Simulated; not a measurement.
# HBr (singlet): correlated methods under varied settings at distance Br1–H2 = 1.310 Å

Aim: run HBr (singlet) at one geometry under a spread of methods and options, and see what each costs and gives.

Method: the settings change from run to run; program: unnamed code, Gaussian basis.

16 further runs of the same task are left out: 13 that didn't finish, 3 set aside as unsound or not needed.

## (1) What is computed

The geometry derives from a PBE0/def2-TZVP stationary point (not a proven minimum). One bond is set to the value named and the two fragments are kept rigid. No spin-orbit coupling is included. The filled d shell of Br may be among the frozen orbitals whatever the setting's name suggests; the logs give the count.

2 atoms, charge 0, spin multiplicity 1.

Atoms are counted from 1 here; the program's logs count them from 0.

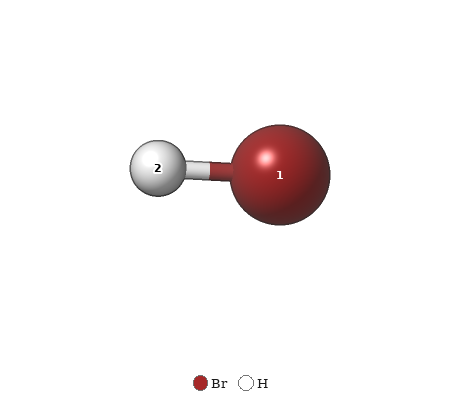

The geometry (bromine red, hydrogen white); atoms are numbered from 1 in the order of the file.

## (2) MP2 on RHF/cc-pVDZ

The input, in.yaml:

```yaml
crystal:
  periodic: [false, false, false]
  atoms:
    - {symbol: Br, position_ang: [0.000000, 0.000000, 0.000000]}
    - {symbol: H, position_ang: [0.000000, 0.000000, 1.310000]}
basis:
  gaussian: {orbitals: cc-pVDZ}
magnetization: {spin_polarized: false}
correlation: {method: mp2, electrons: all}
scf: {lower_state_search: full}
output: {forces: true}
```

The run is started by

```sh
dft run in.yaml --threads 1 --pin off --events-out ev --progress --plain --max-ram 2393MiB
```

The program printed:

```text
Functional definition: HF
  name "HF"
  cite "Fock, Z. Phys. 61, 126 (1930) doi:10.1007/BF01340294"
  parent pbe
  exchange = exact_x
  correlation = 0
361 factors; integrals over basis functions are off by at most 1.2e-3 eV
mean field evaluation 1: about -70013.5614 eV, gradient 9.3e0 eV
mean field evaluation 2: about -70013.5616 eV, gradient 9.3e0 eV
mean field evaluation 4: about -70013.9041 eV, gradient 7.9e-1 eV
mean field evaluation 8: about -70013.9076 eV, gradient 2.2e-6 eV
mean field -70013.90764244 eV, -2572.9636487284 hartree, gradient 6.4e-7 eV, S^2 0.000000; 0 other end points of the search recorded, 0 dependent functions left out
reference -70013.90764244 eV, -2572.9636487284 hartree; 18, 18 occupied and 14, 14 virtual orbitals, 361 factors
second order -3.98914364 eV of doubles, -0.00000000 eV of singles
the calculation of the forces begins
Total energy: -70017.89678608 eV, -2573.1102470533 hartree
Atom 0 at     0.000000     0.000000     0.000000 Å, force     0.000000     0.000000    -3.930429 eV/Å
Atom 1 at     0.000000     0.000000     1.310000 Å, force     0.000000    -0.000000     3.930429 eV/Å
Dipole moment:     0.000000     0.000000     0.219657 e Å
```

It took 0.45 s on 1 thread of Arm Neoverse V1, shared host.

## (3) CCSDT on RHF/6-31G

in.yaml, as its differences from that of step 2:

```diff
@@ -6,5 +6,5 @@
 basis:
-  gaussian: {orbitals: cc-pVDZ}
+  gaussian: {orbitals: 6-31G, fitting: {mean_field: def2-universal-jkfit}}
 magnetization: {spin_polarized: false}
-correlation: {method: mp2, electrons: all}
+correlation: {method: ccsdt, electrons: outside_noble_gas}
 scf: {lower_state_search: full}
```

Launched as before.

The program printed, shortened:

```text
Functional definition: HF
  name "HF"
  cite "Fock, Z. Phys. 61, 126 (1930) doi:10.1007/BF01340294"
  parent pbe
[...]
284 factors; integrals over basis functions are off by at most 3.9e-2 eV
[...]
mean field -70004.45439254 eV, -2572.6162482025 hartree, gradient 4.4e-7 eV, S^2 0.000000; 0 other end points of the search recorded, 0 dependent functions left out
14 core orbitals not correlated: weight in the atoms' cores, before any rotation towards them, 0.999 or more for the frozen orbitals, at most 0.000 for the correlated occupied ones
reference -70004.45439254 eV, -2572.6162482025 hartree; 4, 4 occupied and 13, 13 virtual orbitals, 284 factors
second order -1.18494175 eV of doubles, -0.00000000 eV of singles
cycle   1  -1.37233811 eV  change   -1.9e-1 eV  update   3.2e-2
[...]
cycle   8  -1.45823831 eV  change   -6.7e-7 eV  update   5.1e-7
[...]
Total energy: -70005.91263085 eV, -2572.6698374719 hartree
Atom 0 at     0.000000     0.000000     0.000000 Å, force    -0.000000     0.000000    -4.628660 eV/Å
Atom 1 at     0.000000     0.000000     1.310000 Å, force     0.000000    -0.000000     4.628660 eV/Å
Dipole moment:    -0.000000     0.000000     0.287695 e Å
```

It took 0.54 s on 1 thread of Arm Neoverse V1, shared host.

From the report: correlation -1.4582 eV; T1 0.005; largest double amplitude 0.08.

## (4) CCSD on UHF/cc-pVDZ

The input, in.yaml:

```yaml
crystal:
  periodic: [false, false, false]
  atoms:
    - {symbol: Br, position_ang: [0.000000, 0.000000, 0.000000]}
    - {symbol: H, position_ang: [0.000000, 0.000000, 1.310000]}
basis:
  gaussian: {orbitals: cc-pVDZ}
magnetization: {spin_polarized: true, initial_magnetization: 0}
correlation: {method: ccsd, electrons: all}
accuracy: high
scf: {lower_state_search: off}
```

Launched as before.

The program printed, shortened:

```text
Functional definition: HF
  name "HF"
  cite "Fock, Z. Phys. 61, 126 (1930) doi:10.1007/BF01340294"
  parent pbe
[...]
563 factors; integrals over basis functions are off by at most 4.6e-9 eV
[...]
mean field -70013.90767000 eV, -2572.9636497414 hartree, gradient 2.6e-8 eV, S^2 0.000000; 0 other end points of the search recorded, 0 dependent functions left out
reference -70013.90767000 eV, -2572.9636497414 hartree; 18, 18 occupied and 14, 14 virtual orbitals, 563 factors
second order -3.98914397 eV of doubles, -0.00000000 eV of singles
cycle   1  -4.23752049 eV  change   -2.5e-1 eV  update   3.3e-2
[...]
cycle  15  -4.32711892 eV  change   9.7e-11 eV  update   2.1e-9
Total energy: -70018.23478892 eV, -2573.1226684286 hartree
Checks for a lower state left out: stability, starts, cluster_reference, orbital_swaps, neighbouring_geometries, increment
```

Run time: 1.5 s. Hardware: 1 thread of Arm Neoverse V1, shared host.

From the report: ⟨S²⟩ of the determinant 0.000 (pure singlet: 0.00); correlation -4.3271 eV; T1 0.002; largest double amplitude 0.05.

## (5) CCSDT on UHF/def2-SVP

The input, in.yaml:

```yaml
crystal:
  periodic: [false, false, false]
  atoms:
    - {symbol: Br, position_ang: [0.000000, 0.000000, 0.000000]}
    - {symbol: H, position_ang: [0.000000, 0.000000, 1.310000]}
basis:
  gaussian: {orbitals: def2-SVP}
magnetization: {spin_polarized: true, initial_magnetization: 0}
correlation: {method: ccsdt, electrons: outside_noble_gas}
scf: {lower_state_search: off}
```

Launched as before.

The program printed, shortened:

```text
Functional definition: HF
  name "HF"
  cite "Fock, Z. Phys. 61, 126 (1930) doi:10.1007/BF01340294"
  parent pbe
[...]
555 factors; integrals over basis functions are off by at most 2.5e-7 eV
[...]
mean field -70006.16187116 eV, -2572.6789968844 hartree, gradient 3.2e-6 eV, S^2 0.000000; 0 other end points of the search recorded, 0 dependent functions left out
14 core orbitals not correlated: weight in the atoms' cores, before any rotation towards them, 1.000 or more for the frozen orbitals, at most 0.000 for the correlated occupied ones
reference -70006.16187116 eV, -2572.6789968844 hartree; 4, 4 occupied and 19, 19 virtual orbitals, 555 factors
second order -3.54021266 eV of doubles, -0.00000000 eV of singles
cycle   1  -3.87274537 eV  change   -3.3e-1 eV  update   3.8e-2
[...]
cycle  10  -4.03183067 eV  change    2.9e-7 eV  update   2.2e-7
Total energy: -70010.19370184 eV, -2572.8271639288 hartree
Checks for a lower state left out: stability, starts, cluster_reference, orbital_swaps, neighbouring_geometries, increment
```

Wall time 1.3 s (1 thread of Arm Neoverse V1, shared host).

From the report: ⟨S²⟩ of the determinant 0.000 (pure singlet: 0.00); correlation -4.0318 eV; T1 0.005; largest double amplitude 0.05.

## (6) CCSD(T)/aug-cc-pVDZ

The input, in.yaml:

```yaml
crystal:
  periodic: [false, false, false]
  atoms:
    - {symbol: Br, position_ang: [0.000000, 0.000000, 0.000000]}
    - {symbol: H, position_ang: [0.000000, 0.000000, 1.310000]}
basis:
  gaussian: {orbitals: aug-cc-pVDZ}
magnetization: {spin_polarized: true, initial_magnetization: 0}
hamiltonian: {xc: {name: PBE}}
correlation: {method: ccsd_t, electrons: valence}
scf: {lower_state_search: full}
```

Same command.

The program printed, shortened:

```text
Functional definition: PBE
  name "PBE"
  cite "Perdew, Burke & Ernzerhof, Phys. Rev. Lett. 77, 3865 (1996) doi:10.1103/PhysRevLett.77.3865"
  parent pbe
[...]
478 factors; integrals over basis functions are off by at most 8.3e-4 eV
[...]
mean field -70051.17665689 eV, -2574.3332597477 hartree, gradient 4.0e-6 eV, S^2 0.000000; 0 other end points of the search recorded, 0 dependent functions left out
9 core orbitals not correlated: weight in the atoms' cores, before any rotation towards them, 1.000 or more for the frozen orbitals, at most 0.000 for the correlated occupied ones
reference -70013.74002330 eV, -2572.9574888388 hartree; 9, 9 occupied and 27, 27 virtual orbitals, 478 factors
second order -4.19148234 eV of doubles, -0.18358172 eV of singles
cycle   1  -4.56454622 eV  change   -1.9e-1 eV  update   3.6e-2
[...]
cycle   7  -4.66087321 eV  change   -4.0e-6 eV  update   7.4e-6
perturbative correction -0.10665473 eV, -0.0039194891 hartree
Total energy: -70018.50755124 eV, -2573.1326922589 hartree
```

Run time: 1.9 s. Hardware: 1 thread of Arm Neoverse V1, shared host.

From the report: ⟨S²⟩ of the determinant 0.000 (pure singlet: 0.00); correlation -4.7675 eV; T1 0.009; largest double amplitude 0.05. The orbitals are Kohn-Sham ones, so correlation energy and T1 don't compare with those on Hartree-Fock orbitals.

## (7) CCSDT on UHF/cc-pVDZ

The input, in.yaml:

```yaml
crystal:
  periodic: [false, false, false]
  atoms:
    - {symbol: Br, position_ang: [0.000000, 0.000000, 0.000000]}
    - {symbol: H, position_ang: [0.000000, 0.000000, 1.310000]}
basis:
  gaussian: {orbitals: cc-pVDZ}
magnetization: {spin_polarized: true, initial_magnetization: 0}
hamiltonian: {pseudopotentials: {relativity: none}}
correlation: {method: ccsdt, electrons: valence, diis_vectors: 4}
accuracy: high
output: {forces: true}
```

Same command.

The program printed, shortened:

```text
Functional definition: HF
  name "HF"
  cite "Fock, Z. Phys. 61, 126 (1930) doi:10.1007/BF01340294"
  parent pbe
[...]
563 factors; integrals over basis functions are off by at most 4.6e-9 eV
[...]
mean field -70013.90767000 eV, -2572.9636497414 hartree, gradient 2.6e-8 eV, S^2 0.000000; 0 other end points of the search recorded, 0 dependent functions left out
9 core orbitals not correlated: weight in the atoms' cores, before any rotation towards them, 1.000 or more for the frozen orbitals, at most 0.000 for the correlated occupied ones
reference -70013.90767000 eV, -2572.9636497414 hartree; 9, 9 occupied and 14, 14 virtual orbitals, 563 factors
second order -3.76766666 eV of doubles, -0.00000000 eV of singles
cycle   1  -4.04572249 eV  change   -2.8e-1 eV  update   3.8e-2
[...]
cycle  17  -4.19747756 eV  change  -6.8e-10 eV  update  7.8e-10
[...]
Total energy: -70018.10514757 eV, -2573.1179041968 hartree
Atom 0 at     0.000000     0.000000     0.000000 Å, force     0.000000     0.000000    -4.073877 eV/Å
Atom 1 at     0.000000     0.000000     1.310000 Å, force     0.000000     0.000000     4.073877 eV/Å
Dipole moment:     0.000000     0.000000     0.210607 e Å
```

Wall time 36 s (1 thread of Arm Neoverse V1, shared host); peak memory 0.55 GiB.

From the report: ⟨S²⟩ of the determinant 0.000 (pure singlet: 0.00); correlation -4.1975 eV; T1 0.003; largest double amplitude 0.05.

## (8) All runs side by side

| level | correlated | functions | energy (eV) | time |
| --- | --- | --- | --- | --- |
| MP2 on RHF/cc-pVDZ | all | 32 | -70017.8968 | 0.45 s |
| CCSDT on RHF/6-31G | outside noble gas | 31 | -70005.9126 | 0.54 s |
| CCSD on UHF/cc-pVDZ | all | 32 | -70018.2348 | 1.5 s |
| CCSDT on UHF/def2-SVP | outside noble gas | 37 | -70010.1937 | 1.3 s |
| CCSD(T)/aug-cc-pVDZ (on PBE orbitals) | valence | 45 | -70018.5076 | 1.9 s |
| CCSDT on UHF/cc-pVDZ | valence | 32 | -70018.1051 | 36 s |

## (9) Results

| quantity | value |
| --- | --- |
| runs | 6 |
| quickest | MP2 on RHF/cc-pVDZ, 0.45 s |
| slowest | CCSDT on UHF/cc-pVDZ, 36 s |

What this shows: Total energies in different bases, with other cores or another treatment of relativity can't be set against each other. CCSDT on UHF/cc-pVDZ took 79 times as long as MP2 on RHF/cc-pVDZ; the jobs differ in more than the method.
